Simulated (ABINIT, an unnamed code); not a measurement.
# Excitons of RbCl (Pm-3m): kernels and approximations, part 2 of 3

Aim: the absorption spectrum of RbCl (Pm-3m) with electron-hole interaction, and what each part of the kernel does.

ABINIT 10.8.3.22 (patched build) and the unnamed code; LDA and many-body steps on it, plane waves. Known limits of the many-body steps: not at the basis limit; no spin-orbit coupling; coarse k mesh; bindings not settled in the k mesh.

So far. Step 5 (Excitons): The lowest state lies at 5.837 eV, 1.534 eV under the direct gap. Step 6 (Triplet (no exchange term)): The lowest triplet lies at 5.720 eV; without spin-orbit coupling triplets are dark, so no spectrum is read.

## Step 7: Beyond Tamm-Dancoff

Level of this step: Bethe-Salpeter equation on LDA with a scissors shift, plane waves, norm-conserving pseudopotentials (ABINIT).

Input file run.abi:

```
acell 3*1.0 Angstrom
rprim 
  3.935970510000 0.000000000000 0.000000000000
  0.000000000000 3.935970510000 0.000000000000
  0.000000000000 0.000000000000 3.935970510000
ntypat 2
znucl 37 17
natom 2
typat 1 2
xred 
  0.000000000000 0.000000000000 0.000000000000
  0.500000000000 0.500000000000 0.500000000000
pp_dirpath "pseudos"
pseudos "Rb.upf, Cl.upf"
ecut 24
ngkpt 2 2 2
nshiftk 1
shiftk 0 0 0
kptopt 1
chksymbreak 0
istwfk *1
occopt 1
irdwfk 1
optdriver 99
bs_calctype 1
mbpt_sciss 2.751 eV
bs_loband 6
nband 11
bs_exchange_term 1
bs_coulomb_term 11
bs_coupling 1
bs_algorithm 1
bs_freq_mesh 0 11 0.1 eV
zcut 0.15 eV
ecuteps 3.6
ecutwfn 12
inclvkb 2
irdscr 1
indata_prefix "in"
outdata_prefix "out"
tmpdata_prefix "tmp"
```

Command:

```bash
abinit run.abi > log
```

Numbers of over 12 decimals in the logs are rounded to 6 here.

What it wrote:

```text
.Version 10.8.3.22 of ABINIT. v10.8.2 released Aug 2026.

 Symmetries : space group Pm -3 m (#221); Bravais cP (primitive cubic)
[... echo of the input left out ...]
== DATASET  1 ==================================================================
-   mpi_nproc: 1, omp_nthreads: -1 (-1 if OMP is not activated)

--- !DatasetInfo
iteration_state: {dtset: 1, }
dimensions: {natom: 2, nkpt: 4, mband: 11, nsppol: 1, nspinor: 1, nspden: 1, mpw: 840, }
cutoff_energies: {ecut:  12.0, pawecutdg:  -1.0, }
electrons: {nelect:   1.60000000E+01, charge:   0.00000000E+00, occopt:   1.00000000E+00, tsmear:   1.00000000E-02, }

 Exciton: Calculation of dielectric properties by solving the Bethe-Salpeter equation
 in frequency domain and reciprocal space on a transitions basis set.
 Based on a program developed by L. Reining, V. Olevano, F. Sottile,
 S. Albrecht, and G. Onida. Incorporated in ABINIT by M. Giantomassi.

.Using double precision arithmetic ; gwpc =  8

[... cell and pseudopotentials left out ...]
--------------------------------------------------------------------------------

 ==== K-mesh for the wavefunctions ====
 Number of points in the irreducible wedge :     4
[... list of points left out ...]
 Together with 48 symmetry operations and time-reversal symmetry
 yields     8 points in the full Brillouin Zone.

 ==== Q-mesh for the screening function ====
 Number of points in the irreducible wedge :     4
[... list of points left out ...]
 Together with 48 symmetry operations and time-reversal symmetry
 yields     8 points in the full Brillouin Zone.

 vcoul_init : cutoff-mode = AUXILIARY_FUNCTION
 q-points for optical limit:   1
     1)      0.000010    0.000020    0.000030
 setmesh: FFT mesh size selected  =    18x   18x   18
[...]
q = (  0.000000  0.000000  1.183780) [r.l.u.]
 q = (  1.183780  0.000000  0.000000) [r.l.u.]
 q = (  0.000000  1.183780  0.000000) [r.l.u.]
 q = (  0.000000  0.000000  1.183780) [r.l.u.]
 Number of electrons calculated from density =   15.9957; Expected =   16.0000
 average of density, n =  0.038873
 r_s =    1.8313
 omega_plasma =   19.0187 [eV]

. Writing resonant excitonic Hamiltonian on file out_BSR; file size=   0.00 [Gb].
. Writing coupling excitonic Hamiltonian on file out_BSC; file size=   0.00 [Gb].
. Direct diagonalization of the full excitonic Hamiltonian, Matrix size= 144
. Using LAPACK sequential version to solve FHv = ev with H positive definite.
 First excitonic eigenvalue:    5.84 [eV].
 Last  excitonic eigenvalue:   12.07 [eV].

 GW  direct gap       7.37  0.00 [eV]
 EXC direct gap       5.84  0.00 [eV]
 EXC binding energy   1.53  0.00 [eV]

 Excitonic eigenvalues up to the GW energy gap [eV]
 73 (  5.84  0.00)
 74 (  5.84  0.00)
 75 (  5.84  0.00)
[...]
83 (  7.31  0.00)
 84 (  7.31  0.00)

 Macroscopic dielectric function:
 omega [eV] <KS_RPA_nlf>  <GW_RPA_nlf>  <BSE>
   0.0000   2.4689   0.0000   2.0240   0.0000   2.2591   0.0000
   0.1000   2.4693   0.0012   2.0241   0.0004   2.2594   0.0008
   0.2000   2.4705   0.0024   2.0245   0.0007   2.2602   0.0016
[...]
0.8000   2.4950   0.0101   2.0320   0.0030   2.2761   0.0065
   0.9000   2.5022   0.0115   2.0342   0.0034   2.2807   0.0073

 Writing KS-RPA macroscopic dielectric function without local fields to file: out_RPA_NLF_MDF
 Writing GW-RPA macroscopic dielectric function without local fields to file: out_GW_NLF_MDF
 Writing EXC Macroscopic dielectric function to file: out_EXC_MDF

== END DATASET(S) ==============================================================
================================================================================

 -outvars: echo values of variables after computation  --------
           etotal      0.0000000000E+00
            nband          11
             nkpt           4
          spgroup         221
 [... the other variables as echoed above ...]

 Calculation completed.
```

Hardware: 1 MPI rank of Arm Neoverse V1, shared host.

Numbers from this step:

```yaml
direct_gap_of_the_transition_levels: 7.371 eV
transitions_in_the_window: 72
lowest_state: 5.84 eV
binding_of_the_lowest_state_below_the_direct_gap: 1.531 eV
coulomb_term_of_one_mesh_cell: 1.682 eV
```

The binding is 0.91 times the screened Coulomb term of one mesh cell (1.68 eV), so it is not shown settled.

The lowest state lies at 5.840 eV, 1.531 eV under the direct gap.

## Step 8: RPA with local fields (no direct term)

run.abi: that of step 7 with these lines changed.

```diff
@@ -27,8 +27,8 @@
 bs_loband 6
-nband 11
+nband 12
 bs_exchange_term 1
-bs_coulomb_term 11
-bs_coupling 1
-bs_algorithm 1
-bs_freq_mesh 0 11 0.1 eV
+bs_coulomb_term 0
+bs_coupling 0
+bs_algorithm 2
+bs_freq_mesh 0 13 0.1 eV
 zcut 0.15 eV
@@ -38,2 +38,4 @@
 irdscr 1
+bs_haydock_niter 300
+bs_haydock_tol -0.02 0
 indata_prefix "in"
```

Command:

```bash
abinit run.abi > log
```

What it wrote:

```text
.Version 10.8.3.22 of ABINIT. v10.8.2 released Aug 2026.

 Symmetries : space group Pm -3 m (#221); Bravais cP (primitive cubic)
[... echo of the input left out ...]
== DATASET  1 ==================================================================
-   mpi_nproc: 1, omp_nthreads: -1 (-1 if OMP is not activated)

--- !DatasetInfo
iteration_state: {dtset: 1, }
dimensions: {natom: 2, nkpt: 4, mband: 12, nsppol: 1, nspinor: 1, nspden: 1, mpw: 840, }
cutoff_energies: {ecut:  12.0, pawecutdg:  -1.0, }
[...]
0.1000   2.7895   0.0013   2.2726   0.0004   2.2005   0.0004
   0.2000   2.7908   0.0026   2.2730   0.0008   2.2008   0.0007
[...]
0.8000   2.8175   0.0109   2.2816   0.0034   2.2083   0.0030
   0.9000   2.8253   0.0124   2.2840   0.0039   2.2104   0.0034

== END DATASET(S) ==============================================================
================================================================================

 -outvars: echo values of variables after computation  --------
           etotal      0.0000000000E+00
            nband          12
             nkpt           4
          spgroup         221
 [... the other variables as echoed above ...]

 Calculation completed.
```

Numbers from this step:

```
direct gap of the transition levels : 7.371 eV
transitions in the window           : 96
```

The ε₂ has structure finer than the step of the table below, so its rows give means over 1 eV, whole bins alone (the curve runs from 0 to 13 eV). Peaks (eV: height): BSE 7.4: 5.81, 9.6: 8.57, 11.0: 4.42, 12.8: 6.31; no electron-hole interaction 7.4: 6.18, 9.4: 11.9, 10.9: 4.46, 11.4: 3.95, 12.4: 7.54; Kohn-Sham, no shift 4.6: 6.28, 6.7: 11.5, 8.2: 4.62, 9.7: 7.45, 10.6: 2.57.

Mean over the three Cartesian directions of q; broadening 0.15 eV; transition window only. Limits: finite bands, cutoff and mesh; no spin-orbit coupling; coarse k mesh. Table of ε₂ by photon energy; means over each step:

| photon energy (eV) | BSE | no electron-hole interaction | Kohn-Sham, no shift |
| --- | --- | --- | --- |
| 1 | 0.00381 | 0.00437 | 0.0143 |
| 2 | 0.00824 | 0.00949 | 0.0358 |
| 3 | 0.0142 | 0.0165 | 0.0905 |
| 4 | 0.0238 | 0.0278 | 0.807 |
| 5 | 0.0433 | 0.0509 | 2.14 |
| 6 | 0.107 | 0.129 | 2.37 |
| 7 | 1.69 | 2.06 | 4.47 |
| 8 | 1.13 | 1.06 | 2.34 |
| 9 | 2.40 | 4.58 | 2.74 |
| 10 | 3.03 | 2.37 | 3.36 |
| 11 | 2.32 | 2.87 | 1.09 |
| 12 | 1.60 | 3.67 | 0.113 |

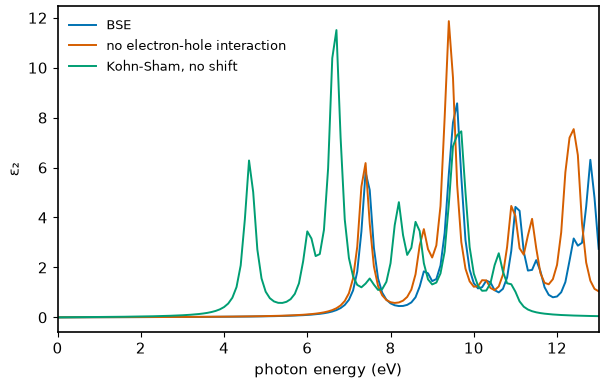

ε₂, plotted against photon energy.

## Step 9: Dielectric constant by perturbation theory

This step: unnamed code; DFT, LDA, linear response to an electric field, plane waves, PAW.

The response to a uniform field gives ε∞, a yardstick for the screening that GW builds on its mesh.

Input file input.yaml:

```yaml
crystal:
  lattice:
    - [3.93597051, 0.0, 0.0]
    - [0.0, 3.93597051, 0.0]
    - [0.0, 0.0, 3.93597051]
  atoms:
    - { symbol: Rb, position: [0.0, 0.0, 0.0] }
    - { symbol: Cl, position: [0.5, 0.5, 0.5] }
kpoints:
  mp_grid: { grid: [6, 6, 6] }
hamiltonian:
  xc: lda
scf:
  occupations: { method: fixed }
dielectric: {}
```

Command:

```bash
dft run input.yaml --threads 1 --pin off --max-ram 1382MiB --backend cpu --events-out ev --progress --plain --runs-dir out
```

What it wrote:

```text
Engine: dft, aarch64-unknown-linux-gnu
Pseudopotentials: kind: paw
Pseudopotential: Rb, paw, valence charge 9, recommended cutoff 420 eV (normal), Rb.paw
Pseudopotential: Cl, paw, valence charge 7, recommended cutoff 420 eV (normal), Cl.paw
Functional definition: SPW92
  exchange = slater_x
  correlation = pw_c
Crystal: 2 atoms, lattice volume = 60.976 Å³
[...]
site 0:
         1.23331    0.00000    0.00000
        -0.00000    1.23331    0.00000
        -0.00000    0.00000    1.23331
    site 1:
        -1.23331   -0.00000    0.00000
         0.00000   -1.23331    0.00000
         0.00000    0.00000   -1.23331
  Z* charge neutrality: 1.219e-3 e pre-enforcement
  solved inside a basis spanned on kpoints, on 6×6×6 k-points, its susceptibility summed on 10×10×10: ε∞ is read to err by 5.6e-3, Z* by 1.0e-2 e (field_mesh: kpoints solves on kpoints); Z* is corrected for what the basis lacks
[key lines of the parts left out:]
SCF converged after 7 iterations
Free energy (F): -4218.695969 eV
Fermi energy:    2.342956 eV
```

Elapsed: 14 s, on 1 thread; peak memory 0.37 GiB.

The field response gives a mean ε∞ of 2.73, which the model screening below takes as its input.

## Step 10: Model screening

This step: ABINIT 10.8.3.22 (patched build); Bethe-Salpeter equation on LDA with a scissors shift, plane waves, norm-conserving pseudopotentials.

run.abi: that of step 8 with these lines changed.

```diff
@@ -29,3 +29,3 @@
 bs_exchange_term 1
-bs_coulomb_term 0
+bs_coulomb_term 21
 bs_coupling 0
@@ -37,3 +37,4 @@
 inclvkb 2
-irdscr 1
+mdf_epsinf 2.73
+irdden 1
 bs_haydock_niter 300
```

Command:

```bash
abinit run.abi > log
```

What it wrote:

```text
.Version 10.8.3.22 of ABINIT. v10.8.2 released Aug 2026.

 Symmetries : space group Pm -3 m (#221); Bravais cP (primitive cubic)
[... echo of the input left out ...]
== DATASET  1 ==================================================================
-   mpi_nproc: 1, omp_nthreads: -1 (-1 if OMP is not activated)

--- !DatasetInfo
iteration_state: {dtset: 1, }
dimensions: {natom: 2, nkpt: 4, mband: 12, nsppol: 1, nspinor: 1, nspden: 1, mpw: 840, }
cutoff_energies: {ecut:  12.0, pawecutdg:  -1.0, }
[...]
0.1000   2.7895   0.0013   2.2726   0.0004   2.6016   0.0009
   0.2000   2.7908   0.0026   2.2730   0.0008   2.6025   0.0018
[...]
0.8000   2.8175   0.0109   2.2816   0.0034   2.6211   0.0076
   0.9000   2.8253   0.0124   2.2840   0.0039   2.6264   0.0086

== END DATASET(S) ==============================================================
================================================================================

 -outvars: echo values of variables after computation  --------
           etotal      0.0000000000E+00
            nband          12
             nkpt           4
          spgroup         221
 [... the other variables as echoed above ...]

 Calculation completed.
```

This step gave:

```
direct gap of the transition levels : 7.371 eV
transitions in the window           : 96
Coulomb term of one mesh cell       : 1.903 eV
```

The ε₂ has structure finer than the step of the table below, so its rows give means over 1 eV, whole bins alone (the curve runs from 0 to 13 eV). Peaks (eV: height): BSE 5.7: 9.51, 7.1: 4.53, 7.9: 8.86, 9.8: 2.33, 10.9: 8.63, 11.9: 3.00; no electron-hole interaction 7.4: 6.18, 9.4: 11.9, 10.9: 4.46, 11.4: 3.95, 12.4: 7.54; Kohn-Sham, no shift 4.6: 6.28, 6.7: 11.5, 8.2: 4.62, 9.7: 7.45, 10.6: 2.57.

Mean over the three Cartesian directions of q; broadening 0.15 eV; transition window only. Limits: finite bands, cutoff and mesh; no spin-orbit coupling; coarse k mesh; exciton not shown settled in the k mesh. The ε₂ by photon energy; means over each step:

| photon energy (eV) | BSE | no electron-hole interaction | Kohn-Sham, no shift |
| --- | --- | --- | --- |
| 1 | 0.00974 | 0.00437 | 0.0143 |
| 2 | 0.0227 | 0.00949 | 0.0358 |
| 3 | 0.0464 | 0.0165 | 0.0905 |
| 4 | 0.113 | 0.0278 | 0.807 |
| 5 | 0.903 | 0.0509 | 2.14 |
| 6 | 3.42 | 0.129 | 2.37 |
| 7 | 2.35 | 2.06 | 4.47 |
| 8 | 4.61 | 1.06 | 2.34 |
| 9 | 1.02 | 4.58 | 2.74 |
| 10 | 1.36 | 2.37 | 3.36 |
| 11 | 3.63 | 2.87 | 1.09 |
| 12 | 1.89 | 3.67 | 0.113 |

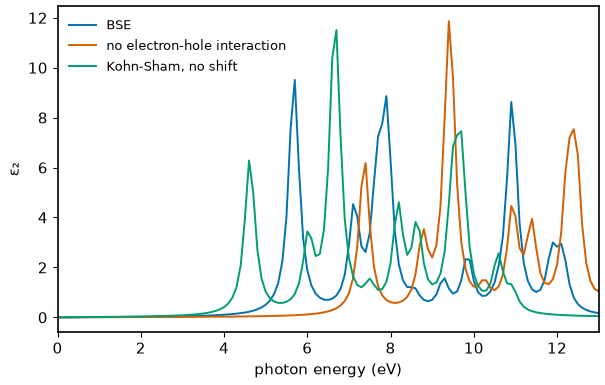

ε₂, plotted against photon energy.

## Step 11: Empty states on the mesh, 4×4×4 mesh, 22 bands

This step: DFT, LDA, plane waves, norm-conserving pseudopotentials.

Input file run.abi:

```
acell 3*1.0 Angstrom
rprim 
  3.935970510000 0.000000000000 0.000000000000
  0.000000000000 3.935970510000 0.000000000000
  0.000000000000 0.000000000000 3.935970510000
ntypat 2
znucl 37 17
natom 2
typat 1 2
xred 
  0.000000000000 0.000000000000 0.000000000000
  0.500000000000 0.500000000000 0.500000000000
pp_dirpath "pseudos"
pseudos "Rb.upf, Cl.upf"
ecut 24
ngkpt 4 4 4
nshiftk 1
shiftk 0.11 0.21 0.31
kptopt 3
chksymbreak 0
iscf -2
irdden 1
istwfk *1
nband 22
nbdbuf 4
tolwfr 1e-09
nstep 60
prtvol 0
indata_prefix "in"
outdata_prefix "out"
tmpdata_prefix "tmp"
```

Command:

```bash
abinit run.abi > log
```

What it wrote:

```text
.Version 10.8.3.22 of ABINIT. v10.8.2 released Aug 2026.

 Symmetries : space group Pm -3 m (#221); Bravais cP (primitive cubic)
[... echo of the input left out ...]
== DATASET  1 ==================================================================
-   mpi_nproc: 1, omp_nthreads: -1 (-1 if OMP is not activated)

--- !DatasetInfo
iteration_state: {dtset: 1, }
dimensions: {natom: 2, nkpt: 64, mband: 22, nsppol: 1, nspinor: 1, nspden: 1, mpw: 2327, }
cutoff_energies: {ecut:  24.0, pawecutdg:  -1.0, }
[...]
-0.91661   -0.47002   -0.32615   -0.32544   -0.32496   -0.02570   -0.02200   -0.02116
   0.15844    0.20512    0.20769    0.37557    0.37709    0.38646    0.47209    0.48374
   0.52328    0.54121    0.56104    0.61702    0.62646    0.63942
 prteigrs : prtvol=0 or 1, do not print more k-points.

== END DATASET(S) ==============================================================
================================================================================

 -outvars: echo values of variables after computation  --------
            nband          22
             nkpt          64
          spgroup         221
 [... the other variables as echoed above ...]

 Calculation completed.
```

Numbers from this step:

| Property | Result |
| --- | --- |
| gap | 4.802 eV |
| k of the valence top | 0.0275, -0.4475, -0.4225 |
| k of the conduction bottom | 0.0275, 0.0525, 0.0775 |
| least direct gap | 4.887 eV |
| k points computed | 64 |
| lowest point of the top converged band, above the valence top | 13.45 eV |

On this mesh the gap is 4.802 eV.

## Step 12: Denser, shifted k mesh (4×4×4)

This step: Bethe-Salpeter equation on LDA with a scissors shift, plane waves, norm-conserving pseudopotentials.

run.abi: that of step 11 with these lines changed.

```diff
@@ -20,10 +20,23 @@
 chksymbreak 0
-iscf -2
+istwfk *1
+occopt 1
+irdwfk 1
+optdriver 99
+bs_calctype 1
+mbpt_sciss 2.751 eV
+bs_loband 6
+nband 14
+bs_exchange_term 1
+bs_coulomb_term 21
+bs_coupling 0
+bs_algorithm 2
+bs_freq_mesh 0 14 0.1 eV
+zcut 0.15 eV
+ecuteps 3
+ecutwfn 12
+inclvkb 2
+mdf_epsinf 2.73
 irdden 1
-istwfk *1
-nband 22
-nbdbuf 4
-tolwfr 1e-09
-nstep 60
-prtvol 0
+bs_haydock_niter 300
+bs_haydock_tol -0.02 0
 indata_prefix "in"
```

Command:

```bash
abinit run.abi > log
```

What it wrote:

```text
.Version 10.8.3.22 of ABINIT. v10.8.2 released Aug 2026.

 Symmetries : space group Pm -3 m (#221); Bravais cP (primitive cubic)
[... echo of the input left out ...]
== DATASET  1 ==================================================================
-   mpi_nproc: 1, omp_nthreads: -1 (-1 if OMP is not activated)

--- !DatasetInfo
iteration_state: {dtset: 1, }
dimensions: {natom: 2, nkpt: 64, mband: 14, nsppol: 1, nspinor: 1, nspden: 1, mpw: 829, }
cutoff_energies: {ecut:  12.0, pawecutdg:  -1.0, }
[...]
0.1000   2.3158   0.0007   1.9777   0.0003   2.1665   0.0005
   0.2000   2.3165   0.0013   1.9780   0.0005   2.1670   0.0009
[...]
0.8000   2.3299   0.0054   1.9831   0.0021   2.1763   0.0038
   0.9000   2.3337   0.0061   1.9846   0.0024   2.1790   0.0043

== END DATASET(S) ==============================================================
================================================================================

 -outvars: echo values of variables after computation  --------
           etotal      0.0000000000E+00
            nband          14
             nkpt          64
          spgroup         221
 [... the other variables as echoed above ...]

 Calculation completed.
```

Hardware: 1 MPI rank.

Numbers from this step:

| Property | Result |
| --- | --- |
| direct gap of the transition levels | 7.638 eV |
| transitions in the window | 1152 |
| Coulomb term of one mesh cell | 0.9514 eV |

## Step 13: Empty states on the mesh, 4×4×4 mesh, 22 bands

This step: DFT, LDA, plane waves, norm-conserving pseudopotentials.

run.abi: that of step 12 with these lines changed.

```diff
@@ -20,23 +20,10 @@
 chksymbreak 0
+iscf -2
+irdden 1
 istwfk *1
-occopt 1
-irdwfk 1
-optdriver 99
-bs_calctype 1
-mbpt_sciss 2.751 eV
-bs_loband 6
-nband 14
-bs_exchange_term 1
-bs_coulomb_term 21
-bs_coupling 0
-bs_algorithm 2
-bs_freq_mesh 0 14 0.1 eV
-zcut 0.15 eV
-ecuteps 3
-ecutwfn 12
-inclvkb 2
-mdf_epsinf 2.73
-irdden 1
-bs_haydock_niter 300
-bs_haydock_tol -0.02 0
+nband 22
+nbdbuf 4
+tolwfr 1e-09
+nstep 60
+prtvol 0
 indata_prefix "in"
```

Command:

```bash
abinit run.abi > log
```

What it wrote:

```text
.Version 10.8.3.22 of ABINIT. v10.8.2 released Aug 2026.

 Symmetries : space group Pm -3 m (#221); Bravais cP (primitive cubic)
[... echo of the input left out ...]
== DATASET  1 ==================================================================
-   mpi_nproc: 1, omp_nthreads: -1 (-1 if OMP is not activated)

--- !DatasetInfo
iteration_state: {dtset: 1, }
dimensions: {natom: 2, nkpt: 64, mband: 22, nsppol: 1, nspinor: 1, nspden: 1, mpw: 2327, }
cutoff_energies: {ecut:  24.0, pawecutdg:  -1.0, }
[...]
-0.91661   -0.47002   -0.32615   -0.32544   -0.32496   -0.02570   -0.02200   -0.02116
   0.15844    0.20512    0.20769    0.37557    0.37709    0.38646    0.47209    0.48374
   0.52328    0.54121    0.56104    0.61702    0.62646    0.63942
 prteigrs : prtvol=0 or 1, do not print more k-points.

== END DATASET(S) ==============================================================
================================================================================

 -outvars: echo values of variables after computation  --------
            nband          22
             nkpt          64
          spgroup         221
 [... the other variables as echoed above ...]

 Calculation completed.
```

Numbers from this step:

| Property | Result |
| --- | --- |
| gap | 4.802 eV |
| k of the valence top | 0.0275, -0.4475, -0.4225 |
| k of the conduction bottom | 0.0275, 0.0525, 0.0775 |
| least direct gap | 4.887 eV |
| k points computed | 64 |
| lowest point of the top converged band, above the valence top | 13.45 eV |

On this mesh the gap is 4.802 eV.

(Continued in part 3 of 3.)

[Paths, hosts, dates, memory and timing lines, banners, echoed tables and standing remarks are left out of the program output.]

[Logs are printed without paths, hosts, clocks, repeated set-up lines and the standing remarks that a program may print on its own settings, such as how far it seeks lower states.]

[Runs of the session that timed out or met a known fault of the program may be left out.]

[Hosts, paths, dates, database ids (printed as entryN), source tags and the programs' standing remarks are cut or masked in the printed files.]

[G0W0 gaps are taken among the corrected bands and points alone; a level outside them can change the order at an edge.]

[Where the unnamed code stands beside ABINIT at settings called matched, ABINIT's density can come from a denser mesh and the files from another edition; pairs whose starting gaps differed by over 0.03 eV were left out, so agreement reads better than it is.]
